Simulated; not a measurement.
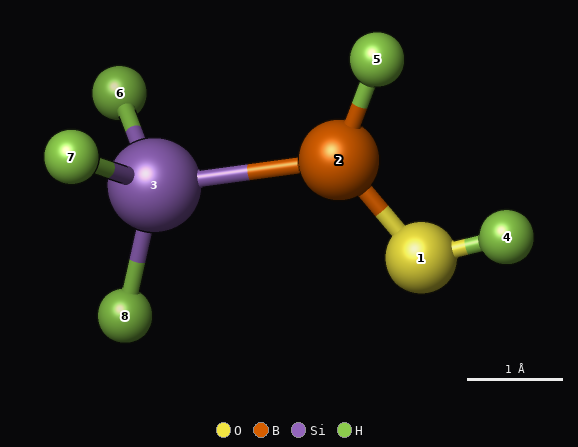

*The input geometry (ball-and-stick view, seen at a tilt; atoms are numbered from 1 in the order of the input).*

Bond lengths as drawn: B–H 1.21 Å, B–O 1.35 Å, B–Si 2.03 Å, H–O 0.96 Å and H–Si 1.49 Å.

**BSiH$_{5}$O: single-point calculation**

BSiH$_{5}$O, SMILES OB[SiH3], computed with RKS wB97M-V/def2-TZVPP.

The geometry is a minimum found at another level. The geometry comes from this level: PBE0-D4/def2-TZVP.

### The program's output
```
Functional definition: wB97M-V
  name "wB97M-V"
  cite "Mardirossian & Head-Gordon, J. Chem. Phys. 144, 214110 (2016) doi:10.1063/1.4952647"
  cite "Becke, J. Chem. Phys. 107, 8554 (1997) doi:10.1063/1.475007"
  cite "Vydrov & Van Voorhis, J. Chem. Phys. 133, 244103 (2010) doi:10.1063/1.3521275"
  # Of w^i u^j: cxij and so on, Table III.
  parameter omega = 0.3/bohr
  parameter cx = 0.15
  parameter cx01 = 1.007
  parameter cx10 = 0.259
  parameter css00 = 0.443
  parameter css04 = -1.437
  parameter css10 = -4.535
  parameter css20 = -3.390
  parameter css43 = 4.278
  parameter cos00 = 1.000
  parameter cos10 = 1.358
  parameter cos20 = 2.924
  parameter cos21 = -8.812
  parameter cos60 = -1.390
  parameter cos61 = 9.142
  parameter b = 6.0
  parameter c = 0.01
  gx(w, u) = 1 - cx + cx01*u + cx10*w
  gss(w, u) = css00 + css04*u^4 + css10*w + css20*w^2 + css43*w^4*u^3
  gos(w, u) = cos00 + cos10*w + (cos20 + cos21*u)*w^2 + (cos60 + cos61*u)*w^6
  exchange = spin_sum(e_x_unif_sr(omega)*gx(b97_w, b97_u_x)) + cx*exact_x_sr(omega) + exact_x_lr(omega)
  correlation = spin_sum(e_c_pw_mod_same_spin*gss(b97_w, b97_u_same))
      + integral(e_c_pw_mod_opposite_spin*gos(b97_w_opposite, b97_u_opposite)) + vv10(b, c)
906 factors; their error is unknown
230 factors; integrals over basis functions are off by at most 1.1e-5 eV
mean field evaluation 1: about -10679.3912 eV, gradient 4.2e1 eV
mean field evaluation 2: about -10678.7255 eV, gradient 4.9e1 eV
mean field evaluation 4: about -10682.4649 eV, gradient 1.0e0 eV
mean field evaluation 8: about -10682.4750 eV, gradient 2.8e-1 eV
mean field -10682.47513333 eV, -392.5737203081 hartree, gradient 7.0e-5 eV, S^2 0.000000; 0 other end points of the search recorded, 0 dependent functions left out
reference -10682.47518473 eV, -392.5737221973 hartree; 16, 16 occupied and 158, 158 virtual orbitals, 906 factors
Total energy: -10682.47518473 eV, -392.5737221973 hartree
```

This output came from the following input.

### Input file
```yaml
crystal:
  periodic: [false, false, false]
  atoms:
    - {symbol: O, position_ang: [-1.378888, 0.227313, -1.186735]}
    - {symbol: B, position_ang: [-0.322094, 0.651559, -0.460861]}
    - {symbol: Si, position_ang: [0.656935, -0.661022, 0.733524]}
    - {symbol: H, position_ang: [-1.781135, 0.917495, -1.722733]}
    - {symbol: H, position_ang: [0.018063, 1.806194, -0.537539]}
    - {symbol: H, position_ang: [0.611584, -0.181499, 2.145340]}
    - {symbol: H, position_ang: [2.094902, -0.719290, 0.341261]}
    - {symbol: H, position_ang: [0.100653, -2.040749, 0.687752]}
basis:
  gaussian: {orbitals: def2-TZVPP}
hamiltonian: {xc: {name: wB97M-V}}
```

Launch command:
```bash
dft run in.yaml --threads 2 --pin off --events-out ev --progress --plain --max-ram 4352MiB
```

### Key numbers

| quantity | value |
| --- | --- |
| outcome | converged |
| total energy | −10682.4752 eV |
| SCF solution under orbital rotations | stable |
| hardware | 2 threads of Arm Neoverse V2, 23 GiB of memory available, shared host |
| wall time | 7 s (CPU time 13 s) |
| peak memory | 0.4 GiB |
